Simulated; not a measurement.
**Geometry relaxation of ThPt$_{2}$B$_{2}$C**

The run: geometry relaxation of ThPt$_{2}$B$_{2}$C (I4/mmm, 6 atoms in the cell). Method and program: DFT PBE, scalar-relativistic, plane waves, PAW, no spin polarisation.

The structure derives from a Materials Project entry. It belongs to a series of runs on one base structure; here: volume 13.432 Å³/atom. Figures and captions count atoms from 1; the log counts them from 0 in places.

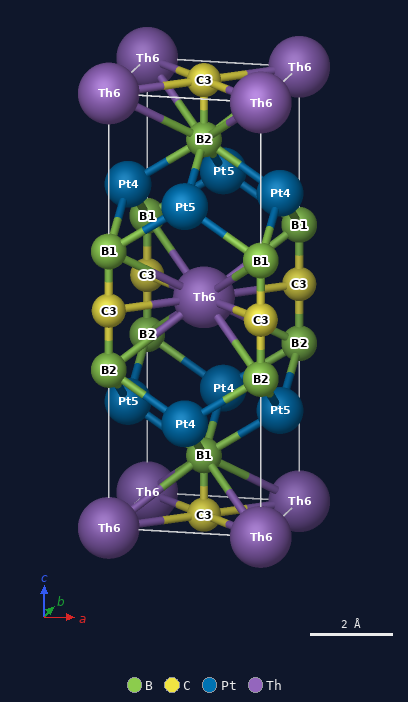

The structure as given in the input (ball-and-stick view of the cell 2 times as large as that of the calculation, set on its symmetry axes, seen slightly off an axis; atoms are numbered from 1 in the order of the input).

Input file:
```yaml
crystal:
  lattice:
    - [-1.9192079921, 1.9192079921, 5.4700148398]
    - [1.9192079921, -1.9192079921, 5.4700148398]
    - [1.9192079921, 1.9192079921, -5.4700148398]
  atoms:
    - { symbol: B, position: [0.6363398382, 0.6363398382, 0.0] }
    - { symbol: B, position: [0.3636601618, 0.3636601618, 0.0] }
    - { symbol: C, position: [0.5, 0.5, 0.0] }
    - { symbol: Pt, position: [0.25, 0.75, 0.5] }
    - { symbol: Pt, position: [0.75, 0.25, 0.5] }
    - { symbol: Th, position: [0.0, 0.0, 0.0] }
basis:
  ecutwfc: 420
  ecutrho_ratio: 4
kpoints:
  mp_grid: { grid: [8, 8, 8] }
hamiltonian:
  xc: pbe
scf:
  occupations: { method: gaussian, width: 0.05 }
output:
  forces: true
  stress: true
  eigenvalues: true
relax:
  f_tol: 0.01
  max_steps: 40
  cell: { stress_tol: 0.1, fix: [volume] }
```

Launched with:
```bash
dft run input.yaml --threads 8 --pin off --max-ram 12288MiB --backend cpu --events-out ev --progress --plain --runs-dir out
```

What the program printed:
```
basis.fft_grid_basis auto: the FFT boxes are laid along the combinations [[1, 0, 1], [0, 1, 1], [0, 0, 1]] of the cell's own vectors, 3.838, 3.838 and 6.106 Å long. The dense box has 27×27×45 points. Along the cell's own vectors, as sized, it would have 45×45×45, 2.78 times as many. Of the 16 symmetry operations that the crystal satisfies within crystal.symmetry.tolerance (time reversal apart; of a slab, those that keep its plane) the dense box along the cell's own vectors carries 16, and the one as laid loses 12 of those. basis.fft_grid_basis: typed keeps the cell's own vectors: state it where this run's energies or levels are differenced outside the engine with another run's, or held beside a run that keeps those vectors.
Engine: dft, aarch64-unknown-linux-gnu
Pseudopotentials: kind: paw
Pseudopotential: B, paw, valence charge 3, recommended cutoff 420 eV (normal), B.paw
Pseudopotential: C, paw, valence charge 4, recommended cutoff 420 eV (normal), C.paw
Pseudopotential: Pt, paw, valence charge 18, recommended cutoff 420 eV (normal), Pt.paw
Pseudopotential: Th, paw, valence charge 12, recommended cutoff 420 eV (normal), Th.paw
Functional definition: PBE
  parameter kappa = 0.804
  parameter beta = 0.06672455060314922
  exchange = pbe_x(kappa = kappa, mu = beta*pi^2/3)
  correlation = pbe_c(beta = beta)
Crystal: 6 atoms, lattice volume = 80.592 Å³
Basis set: ecut = 420 eV, 1599 PW (Γ), FFT grids on a1+a3, a2+a3, a3, exchange–correlation on 54×54×90 points (8 copies of the dense FFT grid, shifted against one another)
Bands: 35, of which v1, the nominal top of the filled ones, is band 29 counted from 1 (28 counted from 0)
Symmetry: 16 space group operations
Space group: I4/mmm (ITA 139), of the structure as read, at distance tolerance 4.3e-5 Å
k-points: 59 of 512
Non-local potential: B, projectors of the file, l = 0: 2, l = 1: 2, l = 2: 1
Non-local potential: C, projectors of the file, l = 0: 2, l = 1: 2, l = 2: 1
Non-local potential: Pt, projectors of the file, l = 0: 3, l = 1: 2, l = 2: 2, l = 3: 1
Non-local potential: Th, projectors of the file, l = 0: 3, l = 1: 2, l = 2: 2, l = 3: 3
PAW form: soft (Blöchl's): semilocal exchange-correlation on the pseudo side does not see the compensation charge
PAW one-centre angular grid: B, 110 points (default); XC on 64 Gauss nodes
PAW one-centre angular grid: C, 110 points (default); XC on 64 Gauss nodes
PAW one-centre angular grid: Pt, 590 points (default); XC on 64 Gauss nodes
PAW one-centre angular grid: Th, 590 points (default); XC on 64 Gauss nodes
Initial density: superposition of atomic densities (neutral atoms: chi_scale 0, normalization atom), corrected by the library's trained network
Initial wavefunctions: pseudopotential atomic-orbital guess
Functional: x = pbe(κ = 0.804, μ = 0.2195149727645171), c = pbe(β = 0.06672455060314922)
SCF iter   1: F=—  HF=-38846.303505 eV  |F-HF|=—  |Δ(HF+E_count)|=         —  Δρ=5.70e-3  dr2=1.29e-2  ethr=1.77e-3  ⟨swp⟩=5.0  Hψ=7596  notcnv=0
preconditioner: auto → Kerker (q_TF=auto, 2.583 Å⁻¹)  [metal: Δε(μ)=0.021 eV  Ē_g=8.684 eV  σ=0.050 eV  W_gap=0.23  n_scr=24 (ndim 8)  ℏωp=26.2 eV  f_vac=0.000  D(μ)=3.82/eV (n_scr^D=32)]
SCF iter   2: F=—  HF=-38846.303461 eV  |F-HF|=—  |Δ(HF+E_count)|=   4.40e-5  Δρ=3.20e-3  dr2=4.43e-3  ethr=2.22e-5  ⟨swp⟩=2.0  Hψ=3367  notcnv=0  defer=6
SCF iter   3: F=—  HF=-38846.303291 eV  |F-HF|=—  |Δ(HF+E_count)|=   1.69e-4  Δρ=9.92e-4  dr2=1.17e-3  ethr=7.64e-6  ⟨swp⟩=2.0  Hψ=3119  notcnv=0  defer=7
SCF iter   4: F=—  HF=-38846.303157 eV  |F-HF|=—  |Δ(HF+E_count)|=   1.34e-4  Δρ=3.14e-4  dr2=6.40e-5  ethr=2.02e-6  ⟨swp⟩=2.5  Hψ=2820  notcnv=0  defer=6
SCF iter   5: F=—  HF=-38846.303159 eV  |F-HF|=—  |Δ(HF+E_count)|=   1.27e-6  Δρ=7.50e-5  dr2=4.21e-6  ethr=1.10e-7  ⟨swp⟩=2.2  Hψ=2897  notcnv=0  defer=8
SCF iter   6: F=—  HF=-38846.303158 eV  |F-HF|=—  |Δ(HF+E_count)|=   3.04e-7  Δρ=1.88e-5  dr2=5.03e-7  ethr=7.26e-9  ⟨swp⟩=2.5  Hψ=3114  notcnv=0  defer=8
SCF iter   7: F=-38846.303158 eV  HF=-38846.303158 eV  |F-HF|=5.69e-8  |Δ(HF+E_count)|=   1.30e-8  Δρ=5.47e-6  dr2=6.69e-8  ethr=1.72e-10  ⟨swp⟩=9.4  Hψ=8711  notcnv=0
SCF 1 converged in 7 iterations: F = -38846.303158 eV  dr2 = 6.69e-8
  greatest PAW one-centre occupation: 1.000 electrons in one spin orbital (limit 2), on the Pt atom at site 4 (counted from 0), in its partial waves of l = 0
relax step   1: F+E_penalty+E_count = -38846.30315839 eV  Δ(F+E_penalty+E_count) = +0.000e0 eV  max|allowed force component| = 1.196e-2 eV/Å  Δτ_max = 0.0000 Å  P = +0.010 GPa  Ω = 80.592 Å³  fix = [volume]  reactions: volume +0.010 GPa  (7 SCF iters, dr2 threshold 1.00e-7 eV, accepted)
Initial density: handed on by an earlier stage of this run
Initial wavefunctions: those handed on with the density
iter 1 solved again at ethr=1.82e-9 eV; its pass at ethr=3.10e-3 eV (dr2=1.05e-6 eV) is discarded
SCF iter   1: F=—  HF=-38846.303159 eV  |F-HF|=—  |Δ(HF+E_count)|=         —  Δρ=3.86e-5  dr2=1.13e-6  ethr=1.82e-9  ⟨swp⟩=2.4  Hψ=9491  notcnv=0
preconditioner: auto → Kerker (q_TF=auto, 2.583 Å⁻¹)  [metal: Δε(μ)=0.013 eV  Ē_g=8.686 eV  σ=0.050 eV  W_gap=0.14  n_scr=24 (ndim 8)  ℏωp=26.2 eV  f_vac=0.000  D(μ)=4.05/eV (n_scr^D=32)]
SCF iter   2: F=—  HF=-38846.303162 eV  |F-HF|=—  |Δ(HF+E_count)|=   3.13e-6  Δρ=1.89e-5  dr2=2.17e-7  ethr=1.82e-9  ⟨swp⟩=2.0  Hψ=3063  notcnv=0
SCF iter   3: F=—  HF=-38846.303162 eV  |F-HF|=—  |Δ(HF+E_count)|=   6.63e-8  Δρ=4.18e-6  dr2=1.24e-8  ethr=3.75e-10  ⟨swp⟩=2.0  Hψ=3064  notcnv=0
SCF iter   4: F=-38846.303162 eV  HF=-38846.303162 eV  |F-HF|=4.37e-11  |Δ(HF+E_count)|=   3.62e-9  Δρ=6.66e-7  dr2=3.16e-10  ethr=1.54e-11  ⟨swp⟩=4.2  Hψ=6776  notcnv=0
SCF 2 converged in 4 iterations: F = -38846.303162 eV  dr2 = 3.16e-10
relax step   2: F+E_penalty+E_count = -38846.30316240 eV  Δ(F+E_penalty+E_count) = -4.009e-6 eV  max|allowed force component| = 6.282e-3 eV/Å  Δτ_max = 0.0001 Å  P = +0.005 GPa  Ω = 80.592 Å³  energy of the carried Pulay correction = +2.640e-17 eV  fix = [volume]  reactions: volume +0.005 GPa  (4 SCF iters, dr2 threshold 8.94e-9 eV, accepted)
Initial wavefunctions: pseudopotential atomic-orbital guess (no wavefunctions were taken with the density)
iter 1 solved again at ethr=5.86e-8 eV; its pass at ethr=3.10e-3 eV (dr2=3.40e-5 eV) is discarded
SCF iter   1: F=—  HF=-38846.303163 eV  |F-HF|=—  |Δ(HF+E_count)|=         —  Δρ=7.92e-7  dr2=4.24e-10  ethr=5.86e-8  ⟨swp⟩=4.2  Hψ=13703  notcnv=0
eigensolver tolerance schedule: the retry pair's looser diagonalisation over-reported the residual by 80262.90 of it (diagonalisation noise at an unbounded share of the residual, at the tolerance the schedule requests for it); recorded, not acted on — ethr = c·dr2/N_el stays at c = 1.0e-1
preconditioner: auto → Kerker (q_TF=auto, 2.583 Å⁻¹)  [metal: Δε(μ)=0.013 eV  Ē_g=8.687 eV  σ=0.050 eV  W_gap=0.15  n_scr=24 (ndim 8)  ℏωp=26.2 eV  f_vac=0.000  D(μ)=4.05/eV (n_scr^D=32)]
SCF iter   2: F=—  HF=-38846.303166 eV  |F-HF|=—  |Δ(HF+E_count)|=   3.38e-6  Δρ=5.82e-7  dr2=2.21e-10  ethr=1.00e-12  ⟨swp⟩=6.6  Hψ=13390  notcnv=0
SCF iter   3: F=-38846.303166 eV  HF=-38846.303166 eV  |F-HF|=0.00e0  |Δ(HF+E_count)|=  1.46e-11  Δρ=3.28e-7  dr2=6.22e-11  ethr=1.00e-12  ⟨swp⟩=3.0  Hψ=6508  notcnv=0
SCF 3 converged in 3 iterations: F = -38846.303166 eV  dr2 = 6.22e-11
relax step   3: F+E_penalty+E_count = -38846.30316635 eV  Δ(F+E_penalty+E_count) = -3.945e-6 eV  max|allowed force component| = 6.281e-3 eV/Å  Δτ_max = 0.0000 Å  P = +0.005 GPa  Ω = 80.592 Å³  fix = [volume]  reactions: volume +0.005 GPa  stress off target by 7.26e-3 GPa on what of the cell is left free  SCF on the basis re-selected at this cell (its energy is not comparable with the rows above)  (3 SCF iters)
```

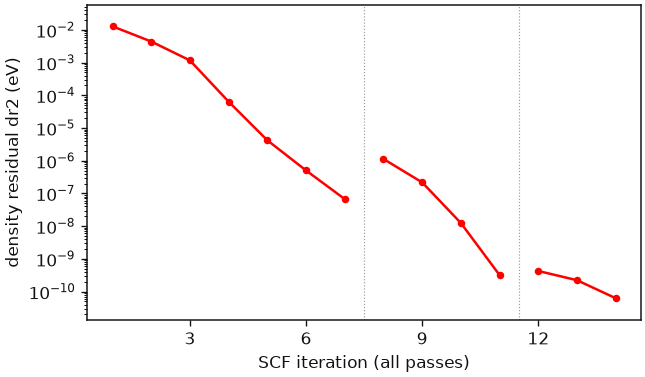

Convergence of the self-consistent field: density residual dr2 against the SCF iteration. The dotted lines part the SCF passes of the relaxation: geometry steps, rejected trials and re-solves on a re-selected basis. The passes take 7, 4 and 3 iterations.

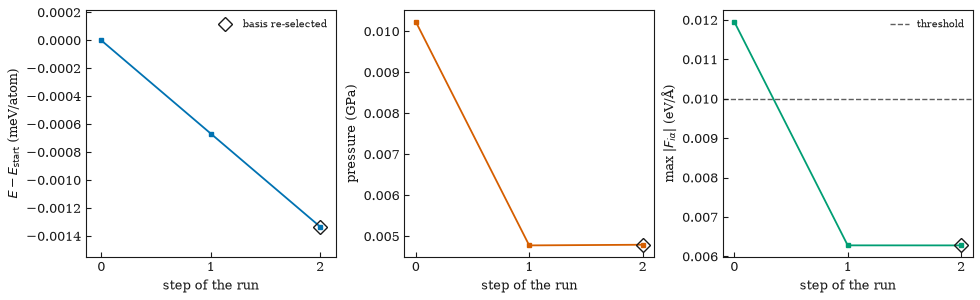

Progress of the relaxation, step by step (the first geometry is step 0 here and step 1 in the log). No atom moves by more than 0.005 Å. The cell stays as it was. The space group stays I4/mmm (No. 139). Over 1 geometry step the energy falls by next to nothing (0.0 meV per atom). Largest force component: 0.012 eV/Å at the start, 0.0063 eV/Å at the end. The pressure goes from 0.01 to 0.00 GPa. A last SCF at the same geometry on a re-selected plane-wave basis shifts the energy by next to nothing (0.0 meV per atom). (Atoms are counted from 1 in the order of the input.)

```
basis re-selected at this cell: Δ(F+E_penalty+E_count) = -3.945e-6 eV, ΔP = +0.000 GPa vs the last step (what re-selecting the basis moved, of the pressure what is left beyond the Pulay correction that the steps carried, after the strain that the cell walked since its last selection, with what the two solves' SCF thresholds leave and, on support functions, any second-order correction that the steps lacked; it is no measure of the basis error at this ecutwfc). This SCF's stress stands 7.26e-3 GPa from its target on what of the cell is left free (relax.cell.stress_tol is 1.00e-1 GPa) and its largest allowed force component is 6.28e-3 eV/Å (relax.f_tol is 1.00e-2 eV/Å): within both
SCF converged after 3 iterations
Free energy (F): -38846.303166 eV
Harris-Foulkes:  -38846.303166 eV  (|F-HF|=0.00e0)
Internal energy: -38846.298108 eV  (E = F + TS)
E sigma→0 (E₀):  -38846.300637 eV
Entropy (-TS):   -0.005059 eV (-0.843 meV/atom)
Fermi energy:    18.091706 eV
--- Per-component energies (eV) ---
  E_band       = -346.672173
  E_kinetic    = 1688.165638
  E_local      = -5006.731787  (includes V_loc(G=0)·N_el)
  E_nonlocal   = 603.984271
  E_hartree    = 1962.657074
  E_xc         = -1027.487993
  E_vxc        = -922.802724  (∫ρ·V_xc dr)
  E_paw        = -31211.995635  (= ΣΔE_a)
  E_vpaw       = -634.602054  (= ΣTr[D̂ρ^β])
  E_aug_tail   = 0.000365  (compensation charges beyond the density's cutoff)
  E_ewald      = -5854.890041
  E_smearing   = -0.005059  (= −TS)
  E_closure    = 0.000000  (closes the sum)
  Σ components = -38846.303166   (vs F -38846.303166, Δ=0.00e0)
--- Forces (eV/Å), atoms counted from 1 ---
  atom   1  B      0.00000000     0.00000000     0.00628132
  atom   2  B      0.00000000     0.00000000    -0.00628132
  atom   3  C     -0.00000000    -0.00000000     0.00000000
  atom   4  Pt     0.00000000    -0.00000000     0.00000000
  atom   5  Pt     0.00000000    -0.00000000     0.00000000
  atom   6  Th     0.00000000     0.00000000     0.00000000
  max |Σ_I F_I| component: 1.52e-18 eV/Å
--- Stress (GPa, compression-positive) ---
        0.001163       0.000000       0.000000
        0.000000       0.001163       0.000000
        0.000000      -0.000000       0.012058
  P = ⅓ Tr σ = 0.0048 GPa (0.048 kbar)
--- Band table (eV; the first three rows and the last of 59) ---
  k-point 0: bands = ["-81.2052", "-81.1746", "-35.6073", "-35.6073", "-35.3402", "-35.3217", "-35.3217", "-35.2772", "-21.4422", "0.4417", "0.7612", "0.7612", "4.5114", "8.0501", "8.6859", "11.2043", "11.5771", "12.0363", "12.0363", "13.5652", "14.7069", "14.7069", "14.7499", "15.8758", "15.8758", "16.5360", "16.6986", "16.7484", "16.7484", "17.9920", "18.1057", "20.2278", "20.4664", "20.5413", "20.8116"]
  k-point 1: bands = ["-81.2030", "-81.1768", "-35.6125", "-35.5622", "-35.3695", "-35.3356", "-35.3177", "-35.2817", "-21.4317", "0.4779", "0.4925", "0.6508", "5.0285", "8.4122", "8.7339", "11.2932", "11.4928", "12.0003", "12.2976", "13.5431", "13.9311", "14.3249", "14.9667", "15.2447", "15.5629", "15.8930", "16.2452", "16.8076", "17.5520", "18.1762", "18.3498", "20.3426", "20.4434", "20.5666", "20.5955"]
  k-point 2: bands = ["-81.1975", "-81.1822", "-35.6251", "-35.4838", "-35.4523", "-35.3242", "-35.3081", "-35.2927", "-21.4064", "0.1288", "0.3956", "0.5609", "5.6219", "8.7972", "9.2312", "11.1552", "11.7969", "12.5124", "12.5883", "12.9837", "13.4074", "13.5921", "14.2553", "15.1774", "15.2080", "15.4791", "15.9282", "16.6652", "17.6593", "18.5705", "18.9299", "20.3165", "20.3482", "20.5125", "20.5741"]
  k-point 58: bands = ["-81.2052", "-81.1746", "-35.6073", "-35.6073", "-35.3404", "-35.3217", "-35.3217", "-35.2772", "-21.4408", "0.3112", "0.7718", "0.7718", "4.7815", "7.4855", "9.7373", "10.7058", "11.5787", "11.9183", "11.9183", "13.9058", "13.9058", "14.1379", "14.9498", "15.0898", "16.2018", "16.2018", "16.5391", "18.1057", "18.3993", "18.8074", "18.8074", "19.4607", "20.4827", "20.5497", "21.0527"]
--- Relaxed structure (2 steps of the walk, 2 accepted, 1 SCFs on fresh bases) ---
  F+E_penalty+E_count = -38846.30316635 eV   max|allowed force component| = 6.281e-3 eV/Å   (the final SCF, on the basis selected at the relaxed cell)
  cell:  # Å, volume = 80.5921 Å³
    - [-1.9191568906729464, 1.9191568906729464, 5.47030614405672]
    - [1.9191568906729464, -1.9191568906729464, 5.47030614405672]
    - [1.9191568906729464, 1.9191568906729464, -5.47030614405672]
  atoms:
    - { symbol: B, position: [0.6363531864028337, 0.6363531864028337, 1.2142928123740316e-35] }
    - { symbol: B, position: [0.3636468135971662, 0.3636468135971662, 1.0551062715077665e-35] }
    - { symbol: C, position: [0.5, 0.5, 7.659809861054224e-36] }
    - { symbol: Pt, position: [0.25000000000000006, 0.75, 0.5] }
    - { symbol: Pt, position: [0.75, 0.25000000000000006, 0.5] }
    - { symbol: Th, position: [-1.5946974500848705e-36, -4.3057901718522563e-38, -1.8211348383457662e-36] }
```

Trajectory as extended XYZ (Å, eV, eV/Å), 3 frames, from step=1 to step=3:
```
6
Lattice="-1.9192 1.9192 5.4700 1.9192 -1.9192 5.4700 1.9192 1.9192 -5.4700" Properties=species:S:1:pos:R:3:forces:R:3 step=1 energy=-38846.30316 pressure_GPa=0.01
B     0.0000    0.0000    6.9616    0.0000   0.0000   0.0120
B     0.0000    0.0000    3.9785    0.0000   0.0000  -0.0120
C     0.0000    0.0000    5.4700    0.0000   0.0000   0.0000
Pt    1.9192    0.0000    2.7350    0.0000   0.0000   0.0000
Pt    0.0000    1.9192    2.7350    0.0000   0.0000   0.0000
Th    0.0000    0.0000    0.0000    0.0000   0.0000   0.0000
6
Lattice="-1.9192 1.9192 5.4703 1.9192 -1.9192 5.4703 1.9192 1.9192 -5.4703" Properties=species:S:1:pos:R:3:forces:R:3 step=2 energy=-38846.30316 pressure_GPa=0.00
B     0.0000    0.0000    6.9621    0.0000   0.0000   0.0063
B     0.0000    0.0000    3.9785    0.0000   0.0000  -0.0063
C     0.0000    0.0000    5.4703    0.0000   0.0000   0.0000
Pt    1.9192    0.0000    2.7352    0.0000   0.0000   0.0000
Pt    0.0000    1.9192    2.7352    0.0000   0.0000   0.0000
Th    0.0000    0.0000    0.0000    0.0000   0.0000   0.0000
6
Lattice="-1.9192 1.9192 5.4703 1.9192 -1.9192 5.4703 1.9192 1.9192 -5.4703" Properties=species:S:1:pos:R:3:forces:R:3 step=3 energy=-38846.30317 pressure_GPa=0.00
B     0.0000    0.0000    6.9621    0.0000   0.0000   0.0063
B     0.0000    0.0000    3.9785    0.0000   0.0000  -0.0063
C     0.0000    0.0000    5.4703    0.0000   0.0000   0.0000
Pt    1.9192    0.0000    2.7352    0.0000   0.0000   0.0000
Pt    0.0000    1.9192    2.7352    0.0000   0.0000   0.0000
Th    0.0000    0.0000    0.0000    0.0000   0.0000   0.0000
```

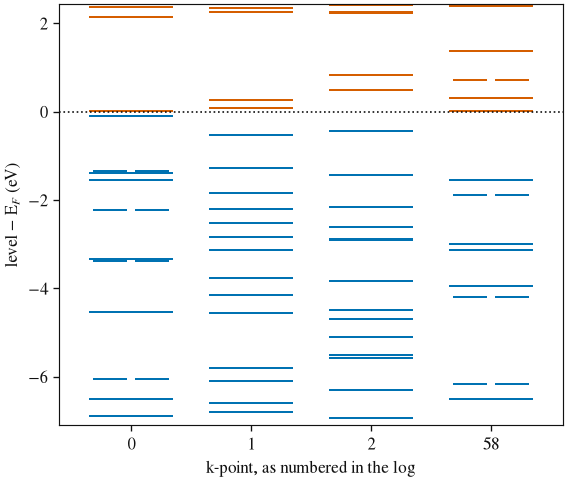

Kohn–Sham levels near the Fermi level (dotted) at the few k-points that the log prints; levels within 0.02 eV of each other stand side by side. The system is metallic on the full mesh.

Summary:

```csv
quantity,value
outcome,converged
space group (tolerance 0.01 Å),I4/mmm (139)
electrons treated,58
free energy,−38846.3032 eV
Fermi energy,18.092 eV
gap on the k-point mesh,none (metallic)
pressure,0.00 GPa
final volume,80.59 Å³
largest force (length of the vector) at the end,0.006 eV/Å
final cell,"a = 6.107 Å, b = 6.107 Å, c = 6.107 Å, α = 143.37°, β = 143.37°, γ = 52.78°"
hardware,"8 threads of Arm Neoverse V2, 24 GiB of memory available, shared host"
wall time,3.8 s (CPU time 27 s)
peak memory,0.6 GiB
```

Remarks:

Spin–orbit coupling is left out, which matters for Pt and Th.
